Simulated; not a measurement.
**BSiH₂ (doublet): correlated methods under varied settings at scale of all distances = 1.528**

Aim: run BSiH₂ (doublet) at one geometry under a spread of methods and options, and see what each costs and gives.

The runs use an electronic-structure code, Gaussian basis; the settings change from run to run.

14 further runs of the same task are left out: 1 for a mislabelled method, 9 that didn't finish, 4 set aside as unsound or not needed.

## Step 1: The system

The geometry derives from a PBE0/def2-TZVP stationary point (not a proven minimum). All distances are scaled together.

4 atoms, charge 0, spin multiplicity 2.

Atoms are counted from 1 here; the program's logs count them from 0.

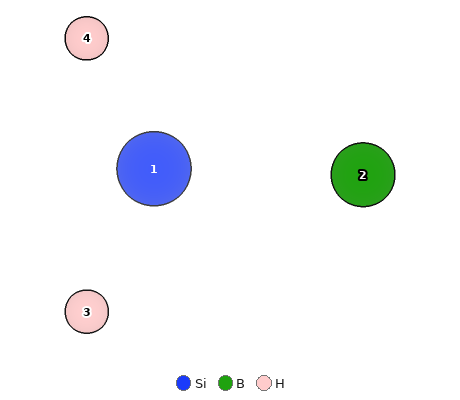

The geometry (silicon blue, boron green, hydrogen pink); atoms are numbered from 1 in the order of the file.

Coordinates:

```
Si   -0.1299    0.0000    0.7553
B     0.1352    0.0000   -2.2184
H     1.0845   -1.8440    1.3747
H     1.0845    1.8440    1.3747
```

## Step 2: MP2 on ROHF/cc-pVDZ

The input, in.yaml:

```yaml
crystal:
  periodic: [false, false, false]
  atoms:
    - {symbol: Si, position_ang: [-0.129882, 0.000001, 0.755272]}
    - {symbol: B, position_ang: [0.135187, -0.000002, -2.218436]}
    - {symbol: H, position_ang: [1.084534, -1.844049, 1.374750]}
    - {symbol: H, position_ang: [1.084536, 1.844050, 1.374747]}
basis:
  gaussian: {orbitals: cc-pVDZ, point_charges: [{charge: 0.50, position_ang: [5.285, -0.499, 0.448]}]}
magnetization: {spin_polarized: false, initial_magnetization: 1}
correlation: {method: mp2, electrons: outside_noble_gas}
accuracy: high
scf: {lower_state_search: full}
output: {forces: true}
```

The run is started by

```bash
$ dft run in.yaml --threads 1 --pin off --events-out ev --progress --plain --max-ram 2393MiB
```

Output (excerpt; [...] marks lines left out):

```text
Functional definition: HF
  name "HF"
  cite "Fock, Z. Phys. 61, 126 (1930) doi:10.1007/BF01340294"
  parent pbe
[...]
854 factors; integrals over basis functions are off by at most 3.6e-9 eV
[...]
mean field -8555.61477229 eV, -314.4130436778 hartree, gradient 2.8e-8 eV, S^2 0.750000; 16 other end points of the search recorded, 0 dependent functions left out
[...]
unrestricted determinant -8556.21930574 eV, -314.4352598722 hartree, S^2 1.7091
6 core orbitals not correlated: weight in the atoms' cores, before any rotation towards them, 1.000 or more for the frozen orbitals, at most 0.000 for the correlated occupied ones
reference -8555.61477229 eV, -314.4130436778 hartree; 5, 4 occupied and 31, 32 virtual orbitals, 854 factors
second order -3.84740288 eV of doubles, -0.06558856 eV of singles
[...]
Total energy: -8559.52776374 eV, -314.5568434611 hartree
Atom 0 at    -0.129882     0.000001     0.755272 Å, force     2.313443     0.014981     0.674975 eV/Å
Atom 1 at     0.135187    -0.000002    -2.218436 Å, force     0.023153     0.002760     0.883604 eV/Å
Atom 2 at     1.084534    -1.844049     1.374750 Å, force    -1.135618     2.331024    -0.801563 eV/Å
Atom 3 at     1.084536     1.844050     1.374747 Å, force    -1.157970    -2.349017    -0.800365 eV/Å
Dipole moment:    -0.411665     0.024920    -0.665576 e Å
```

Wall time 3.2 s (1 thread of Intel Xeon 6975P-C, shared host).

## Step 3: BCCD/STO-3G

The input, in.yaml:

```yaml
crystal:
  periodic: [false, false, false]
  atoms:
    - {symbol: Si, position_ang: [-0.129882, 0.000001, 0.755272]}
    - {symbol: B, position_ang: [0.135187, -0.000002, -2.218436]}
    - {symbol: H, position_ang: [1.084534, -1.844049, 1.374750]}
    - {symbol: H, position_ang: [1.084536, 1.844050, 1.374747]}
basis:
  gaussian: {orbitals: STO-3G}
magnetization: {spin_polarized: false, initial_magnetization: 1}
hamiltonian: {xc: {name: r2SCAN}}
correlation: {method: bccd, electrons: all}
scf: {omitted_lower_state_checks: [cluster_reference]}
```

Launched as before.

Output (excerpt; [...] marks lines left out):

```text
Functional definition: r2SCAN
  name "r2SCAN"
  cite "Furness, Kaplan, Ning, Perdew & Sun, J. Phys. Chem. Lett. 11, 8208 (2020) doi:10.1021/acs.jpclett.0c02405"
  cite "Furness, Kaplan, Ning, Perdew & Sun, J. Phys. Chem. Lett. 11, 9248 (2020) doi:10.1021/acs.jpclett.0c03077"
  parent r2scan
[...]
179 factors; integrals over basis functions are off by at most 3.3e-5 eV
[...]
mean field -8470.07769550 eV, -311.2696140847 hartree, gradient 1.2e-6 eV, S^2 0.750000; 11 other end points of the search recorded, 0 dependent functions left out
reference -8449.08271898 eV, -310.4980629285 hartree; 11, 10 occupied and 5, 6 virtual orbitals, 179 factors
second order -3.52384277 eV of doubles, -0.57531873 eV of singles
cycle   1  -4.95451874 eV  change   -8.7e-1 eV  update   2.1e-1
[...]
cycle  30  -6.19084356 eV  change   -5.8e-6 eV  update   1.9e-5
Total energy: -8455.27356253 eV, -310.7255722328 hartree
Checks for a lower state left out: cluster_reference
```

It took 4.1 s on 1 thread of Intel Xeon 6975P-C, shared host.

From the report: correlation -6.1908 eV; largest double amplitude 0.14.

## Step 4: CISD/6-31G*

in.yaml, as its differences from that of step 3:

```diff
@@ -8,6 +8,5 @@
 basis:
-  gaussian: {orbitals: STO-3G}
+  gaussian: {orbitals: "6-31G*"}
 magnetization: {spin_polarized: false, initial_magnetization: 1}
-hamiltonian: {xc: {name: r2SCAN}}
-correlation: {method: bccd, electrons: all}
-scf: {omitted_lower_state_checks: [cluster_reference]}
+correlation: {active_space: {ras: {orbitals: [10, 1, 27], electrons: 21, max_holes: 2, max_particles: 2}, fixed_orbitals: true}}
+accuracy: high
```

The command is unchanged.

Output (excerpt; [...] marks lines left out):

```text
Functional definition: HF
  name "HF"
  cite "Fock, Z. Phys. 61, 126 (1930) doi:10.1007/BF01340294"
  parent pbe
[...]
729 factors; integrals over basis functions are off by at most 3.5e-9 eV
[...]
mean field -8554.69272705 eV, -314.3791591403 hartree, gradient 9.6e-8 eV, S^2 0.750000; 15 other end points of the search recorded, 0 dependent functions left out
reference -8554.69272705 eV, -314.3791591403 hartree; 11, 10 occupied and 27, 28 virtual orbitals, 729 factors
state -8559.59474807 eV, -314.5593050900 hartree
Total energy: -8559.59474807 eV, -314.5593050900 hartree
```

Run time: 12 s. Hardware: 1 thread of Intel Xeon 6975P-C, shared host.

From the report: 97,434 determinants.

## Step 5: MP2 on ROHF/def2-SVP

in.yaml, as its differences from that of step 4:

```diff
@@ -8,5 +8,5 @@
 basis:
-  gaussian: {orbitals: "6-31G*"}
+  gaussian: {orbitals: def2-SVP}
 magnetization: {spin_polarized: false, initial_magnetization: 1}
-correlation: {active_space: {ras: {orbitals: [10, 1, 27], electrons: 21, max_holes: 2, max_particles: 2}, fixed_orbitals: true}}
+correlation: {method: mp2, electrons: all}
 accuracy: high
```

Same command.

Output (excerpt; [...] marks lines left out):

```text
Functional definition: HF
  name "HF"
  cite "Fock, Z. Phys. 61, 126 (1930) doi:10.1007/BF01340294"
  parent pbe
[...]
795 factors; integrals over basis functions are off by at most 3.6e-9 eV
[...]
mean field -8552.03361118 eV, -314.2814384341 hartree, gradient 3.1e-8 eV, S^2 0.750000; 16 other end points of the search recorded, 0 dependent functions left out
unrestricted determinant -8552.68914998 eV, -314.3055290408 hartree, S^2 1.7573
reference -8552.03361118 eV, -314.2814384341 hartree; 11, 10 occupied and 31, 32 virtual orbitals, 795 factors
second order -4.00697073 eV of doubles, -0.06273385 eV of singles
Total energy: -8556.10331576 eV, -314.4309973189 hartree
```

Run time: 1.9 s. Hardware: 1 thread of Intel Xeon 6975P-C, shared host.

## Step 6: BCCD(T) on UHF/cc-pVDZ

in.yaml, as its differences from that of step 5:

```diff
@@ -8,5 +8,4 @@
 basis:
-  gaussian: {orbitals: def2-SVP}
-magnetization: {spin_polarized: false, initial_magnetization: 1}
-correlation: {method: mp2, electrons: all}
-accuracy: high
+  gaussian: {orbitals: cc-pVDZ}
+magnetization: {spin_polarized: true, initial_magnetization: 1}
+correlation: {method: bccd_t, electrons: outside_noble_gas}
```

The command is unchanged.

Output (excerpt; [...] marks lines left out):

```text
Functional definition: HF
  name "HF"
  cite "Fock, Z. Phys. 61, 126 (1930) doi:10.1007/BF01340294"
  parent pbe
[...]
402 factors; integrals over basis functions are off by at most 1.2e-3 eV
[...]
mean field -8556.13862012 eV, -314.4322947302 hartree, gradient 2.7e-6 eV, S^2 1.744588; 29 other end points of the search recorded, 0 dependent functions left out
determinant -8556.13862012 eV, -314.4322947302 hartree, with singles and doubles -8561.07087112 eV, -314.6135516113 hartree
determinant -8556.04382208 eV, -314.4288109668 hartree, with singles and doubles -8561.04513396 eV, -314.6126057882 hartree
determinant -8555.99171620 eV, -314.4268961110 hartree, with singles and doubles -8561.10758468 eV, -314.6149008100 hartree
determinant -8555.68424204 eV, -314.4155966439 hartree, with singles and doubles -8560.51991232 eV, -314.5933042491 hartree
[...]
determinant -8556.04382208 eV, -314.4288109668 hartree, with singles and doubles -8561.09651777 eV, -314.6144941085 hartree
determinant -8555.99171620 eV, -314.4268961110 hartree, with singles and doubles -8561.14310054 eV, -314.6162059935 hartree
determinant -8555.45491835 eV, -314.4071691538 hartree, with singles and doubles -8560.93104586 eV, -314.6084131280 hartree
6 core orbitals not correlated: weight in the atoms' cores, before any rotation towards them, 1.000 or more for the frozen orbitals, at most 0.000 for the correlated occupied ones
reference -8556.13862012 eV, -314.4322947302 hartree; 5, 4 occupied and 31, 32 virtual orbitals, 402 factors
second order -3.00431859 eV of doubles, -0.00000000 eV of singles
cycle   1  -5.14155410 eV  change   -1.6e-1 eV  update   6.9e-2
[...]
cycle  26  -5.01711103 eV  change   -6.3e-6 eV  update   8.9e-6
perturbative correction -0.26769005 eV, -0.0098374279 hartree
Total energy: -8561.42342120 eV, -314.6265075880 hartree
```

Wall time 14 s (1 thread of Intel Xeon 6975P-C, shared host).

From the report: ⟨S²⟩ of the determinant 1.745 (pure doublet: 0.75); correlation -5.2848 eV; largest double amplitude 0.09. The determinant is far from a pure spin state, so its energy mixes those of several spin states (harmless only where they are near-degenerate, as at dissociation).

## Step 7: CCSDT(Q)/B on UHF/6-31G

in.yaml, as its differences from that of step 6:

```diff
@@ -8,4 +8,6 @@
 basis:
-  gaussian: {orbitals: cc-pVDZ}
+  gaussian: {orbitals: 6-31G}
 magnetization: {spin_polarized: true, initial_magnetization: 1}
-correlation: {method: bccd_t, electrons: outside_noble_gas}
+correlation: {method: ccsdt_q_b, electrons: outside_noble_gas, diis_vectors: 4}
+scf: {lower_state_search: light}
+output: {forces: true}
```

Same command.

Output (excerpt; [...] marks lines left out):

```text
Functional definition: HF
  name "HF"
  cite "Fock, Z. Phys. 61, 126 (1930) doi:10.1007/BF01340294"
  parent pbe
[...]
564 factors; integrals over basis functions are off by at most 8.1e-8 eV
[...]
mean field -8555.17716765 eV, -314.3969620039 hartree, gradient 1.2e-6 eV, S^2 1.821359; 27 other end points of the search recorded, 0 dependent functions left out
determinant -8555.17716765 eV, -314.3969620039 hartree, with singles and doubles -8558.59354601 eV, -314.5225115930 hartree
determinant -8555.00278890 eV, -314.3905537027 hartree, with singles and doubles -8558.56125049 eV, -314.5213247542 hartree
determinant -8554.88477724 eV, -314.3862168543 hartree, with singles and doubles -8558.65141641 eV, -314.5246382908 hartree
determinant -8554.64949240 eV, -314.3775702959 hartree, with singles and doubles -8557.95195644 eV, -314.4989336108 hartree
[...]
6 core orbitals not correlated: weight in the atoms' cores, before any rotation towards them, 1.000 or more for the frozen orbitals, at most 0.000 for the correlated occupied ones
reference -8555.17716765 eV, -314.3969620039 hartree; 5, 4 occupied and 15, 16 virtual orbitals, 564 factors
second order -1.60219248 eV of doubles, -0.00000000 eV of singles
cycle   1  -2.20292732 eV  change   -6.0e-1 eV  update   1.1e-1
[...]
cycle  60  -3.68816897 eV  change   -7.8e-8 eV  update   2.5e-7
perturbative correction -0.01476528 eV, -0.0005426140 hartree
[...]
Total energy: -8558.88010190 eV, -314.5330423277 hartree
Atom 0 at    -0.129882     0.000001     0.755272 Å, force     1.797049    -0.000001    -0.082754 eV/Å
Atom 1 at     0.135187    -0.000002    -2.218436 Å, force    -0.051239     0.000001     1.084550 eV/Å
Atom 2 at     1.084534    -1.844049     1.374750 Å, force    -0.872904     1.608507    -0.500899 eV/Å
Atom 3 at     1.084536     1.844050     1.374747 Å, force    -0.872906    -1.608507    -0.500896 eV/Å
Dipole moment:    -0.198738    -0.000000    -0.605059 e Å
```

Wall time 23 s (1 thread of Intel Xeon 6975P-C, shared host); peak memory 0.25 GiB.

From the report: ⟨S²⟩ of the determinant 1.821 (pure doublet: 0.75); correlation -3.7029 eV; T1 0.133; largest double amplitude 0.14. The determinant is far from a pure spin state, so its energy mixes those of several spin states (harmless only where they are near-degenerate, as at dissociation).

## Step 8: CCSD(T)/def2-SVPD

in.yaml, as its differences from that of step 7:

```diff
@@ -8,6 +8,5 @@
 basis:
-  gaussian: {orbitals: 6-31G}
+  gaussian: {orbitals: def2-SVPD}
 magnetization: {spin_polarized: true, initial_magnetization: 1}
-correlation: {method: ccsdt_q_b, electrons: outside_noble_gas, diis_vectors: 4}
-scf: {lower_state_search: light}
-output: {forces: true}
+hamiltonian: {xc: {name: PBE}}
+correlation: {method: ccsd_t, electrons: outside_noble_gas}
```

The command is unchanged.

Output (excerpt; [...] marks lines left out):

```text
Functional definition: PBE
  name "PBE"
  cite "Perdew, Burke & Ernzerhof, Phys. Rev. Lett. 77, 3865 (1996) doi:10.1103/PhysRevLett.77.3865"
  parent pbe
[...]
587 factors; integrals over basis functions are off by at most 4.7e-4 eV
[...]
mean field -8567.95919176 eV, -314.8666927258 hartree, gradient 2.3e-6 eV, S^2 0.773267; 10 other end points of the search recorded, 0 dependent functions left out
6 core orbitals not correlated: weight in the atoms' cores, before any rotation towards them, 1.000 or more for the frozen orbitals, at most 0.000 for the correlated occupied ones
reference -8551.12876365 eV, -314.2481859010 hartree; 5, 4 occupied and 49, 50 virtual orbitals, 587 factors
second order -4.94353135 eV of doubles, -0.63971870 eV of singles
cycle   1  -5.94882807 eV  change   -3.8e-1 eV  update   1.6e-1
[...]
cycle  23  -6.72461706 eV  change    1.6e-6 eV  update   7.8e-6
perturbative correction -0.37472748 eV, -0.0137709808 hartree
Total energy: -8558.22810820 eV, -314.5090820008 hartree
```

It took 9 s on 1 thread of Intel Xeon 6975P-C, shared host.

From the report: ⟨S²⟩ of the determinant 0.773 (pure doublet: 0.75); correlation -7.0993 eV; T1 0.067; largest double amplitude 0.09. The orbitals are Kohn-Sham ones, so correlation energy and T1 don't compare with those on Hartree-Fock orbitals.

## Step 9: CCSD(T) on UHF/cc-pVDZ

in.yaml, as its differences from that of step 8:

```diff
@@ -8,5 +8,4 @@
 basis:
-  gaussian: {orbitals: def2-SVPD}
+  gaussian: {orbitals: cc-pVDZ}
 magnetization: {spin_polarized: true, initial_magnetization: 1}
-hamiltonian: {xc: {name: PBE}}
-correlation: {method: ccsd_t, electrons: outside_noble_gas}
+correlation: {method: ccsd_t, electrons: all}
```

The command is unchanged.

Output (excerpt; [...] marks lines left out):

```text
Functional definition: HF
  name "HF"
  cite "Fock, Z. Phys. 61, 126 (1930) doi:10.1007/BF01340294"
  parent pbe
[...]
402 factors; integrals over basis functions are off by at most 1.2e-3 eV
[...]
mean field -8556.13862012 eV, -314.4322947302 hartree, gradient 2.7e-6 eV, S^2 1.744588; 29 other end points of the search recorded, 0 dependent functions left out
determinant -8556.13862012 eV, -314.4322947302 hartree, with singles and doubles -8561.23683088 eV, -314.6196505200 hartree
determinant -8556.04382208 eV, -314.4288109668 hartree, with singles and doubles -8561.21077200 eV, -314.6186928740 hartree
determinant -8555.99171620 eV, -314.4268961110 hartree, with singles and doubles -8561.27330097 eV, -314.6209907712 hartree
determinant -8555.68424204 eV, -314.4155966439 hartree, with singles and doubles -8560.68632542 eV, -314.5994198174 hartree
[...]
determinant -8555.99171620 eV, -314.4268961110 hartree, with singles and doubles -8561.30912368 eV, -314.6223072315 hartree
determinant -8555.45491835 eV, -314.4071691538 hartree, with singles and doubles -8561.09668969 eV, -314.6145004263 hartree
determinant -8555.90300399 eV, -314.4236359974 hartree, with singles and doubles -8561.27320810 eV, -314.6209873582 hartree
determinant -8555.90300399 eV, -314.4236359974 hartree, with singles and doubles -8561.32306333 eV, -314.6228195041 hartree
determinant -8555.70907093 eV, -314.4165090889 hartree, with singles and doubles -8561.33834303 eV, -314.6233810227 hartree
reference -8556.13862012 eV, -314.4322947302 hartree; 11, 10 occupied and 31, 32 virtual orbitals, 402 factors
second order -3.18927039 eV of doubles, -0.00000000 eV of singles
cycle   1  -5.14453700 eV  change    7.8e-6 eV  update   5.3e-6
[...]
cycle   3  -5.14450543 eV  change    2.0e-5 eV  update   3.5e-6
perturbative correction -0.23933556 eV, -0.0087954196 hartree
Total energy: -8561.52246111 eV, -314.6301472373 hartree
```

Run time: 25 s. Hardware: 1 thread of Intel Xeon 6975P-C, shared host.

From the report: ⟨S²⟩ of the determinant 1.745 (pure doublet: 0.75); correlation -5.3838 eV; T1 0.068; largest double amplitude 0.11. The determinant is far from a pure spin state, so its energy mixes those of several spin states (harmless only where they are near-degenerate, as at dissociation).

## Step 10: CCSD on ROHF/cc-pVDZ

in.yaml, as its differences from that of step 9:

```diff
@@ -9,3 +9,5 @@
   gaussian: {orbitals: cc-pVDZ}
-magnetization: {spin_polarized: true, initial_magnetization: 1}
-correlation: {method: ccsd_t, electrons: all}
+magnetization: {spin_polarized: false, initial_magnetization: 1}
+hamiltonian: {pseudopotentials: {relativity: none}}
+correlation: {method: ccsd, electrons: all}
+accuracy: high
```

Launched as before.

Output (excerpt; [...] marks lines left out):

```text
Functional definition: HF
  name "HF"
  cite "Fock, Z. Phys. 61, 126 (1930) doi:10.1007/BF01340294"
  parent pbe
[...]
855 factors; integrals over basis functions are off by at most 3.6e-9 eV
[...]
mean field -8555.49388811 eV, -314.4086012659 hartree, gradient 2.3e-8 eV, S^2 0.750000; 18 other end points of the search recorded, 0 dependent functions left out
[...]
determinant -8555.49388811 eV, -314.4086012659 hartree, with singles and doubles -8561.33462242 eV, -314.6232442929 hartree
determinant -8555.05849743 eV, -314.3926009537 hartree, with singles and doubles -8560.85442370 eV, -314.6055973153 hartree
determinant -8555.00846299 eV, -314.3907622220 hartree, with singles and doubles -8560.81650697 eV, -314.6042039012 hartree
determinant -8554.47022026 eV, -314.3709821665 hartree, with singles and doubles -8560.66979712 eV, -314.5988124139 hartree
determinant -8553.49607497 eV, -314.3351829872 hartree, with singles and doubles -8560.18696372 eV, -314.5810686137 hartree
determinant -8552.71843483 eV, -314.3066052392 hartree, with singles and doubles -8559.49160787 eV, -314.5555147575 hartree
determinant -8555.49388811 eV, -314.4086012659 hartree, with singles and doubles -8561.34761230 eV, -314.6237216621 hartree
determinant -8555.05849743 eV, -314.3926009537 hartree, with singles and doubles -8560.85437772 eV, -314.6055956259 hartree
determinant -8555.00846299 eV, -314.3907622220 hartree, with singles and doubles -8560.81586888 eV, -314.6041804518 hartree
unrestricted determinant -8556.13863569 eV, -314.4322953027 hartree, S^2 1.7446
reference -8555.49388811 eV, -314.4086012659 hartree; 11, 10 occupied and 31, 32 virtual orbitals, 855 factors
second order -4.05161356 eV of doubles, -0.06587975 eV of singles
cycle   1  -5.85371713 eV  change    7.1e-6 eV  update   5.2e-6
[...]
cycle  25  -5.85370542 eV  change    1.2e-9 eV  update   1.6e-9
Total energy: -8561.34759352 eV, -314.6237209722 hartree
```

Run time: 19 s. Hardware: 1 thread of Intel Xeon 6975P-C, shared host.

From the report: correlation -5.8537 eV; T1 0.040; largest double amplitude 0.10.

## Step 11: The runs in one table

```tsv
level	correlated	functions	energy (eV)	time
MP2 on ROHF/cc-pVDZ (beside a point charge)	outside noble gas	42	-8559.5278	3.2 s
BCCD/STO-3G (on r2SCAN orbitals)	all	16	-8455.2736	4.1 s
CISD/6-31G*	all	38	-8559.5947	12 s
MP2 on ROHF/def2-SVP	all	42	-8556.1033	1.9 s
BCCD(T) on UHF/cc-pVDZ	outside noble gas	42	-8561.4234	14 s
CCSDT(Q)/B on UHF/6-31G	outside noble gas	26	-8558.8801	23 s
CCSD(T)/def2-SVPD (on PBE orbitals)	outside noble gas	60	-8558.2281	9 s
CCSD(T) on UHF/cc-pVDZ	all	42	-8561.5225	25 s
CCSD on ROHF/cc-pVDZ	all	42	-8561.3476	19 s
```

## Step 12: Summary of results

```
quantity                         value
    runs                             9
quickest   MP2 on ROHF/def2-SVP, 1.9 s
 slowest  CCSD(T) on UHF/cc-pVDZ, 25 s
```

What this shows: Total energies in different bases, with other cores or another treatment of relativity can't be set against each other. CCSD(T) on UHF/cc-pVDZ took 13 times as long as MP2 on ROHF/def2-SVP; the jobs differ in more than the method.
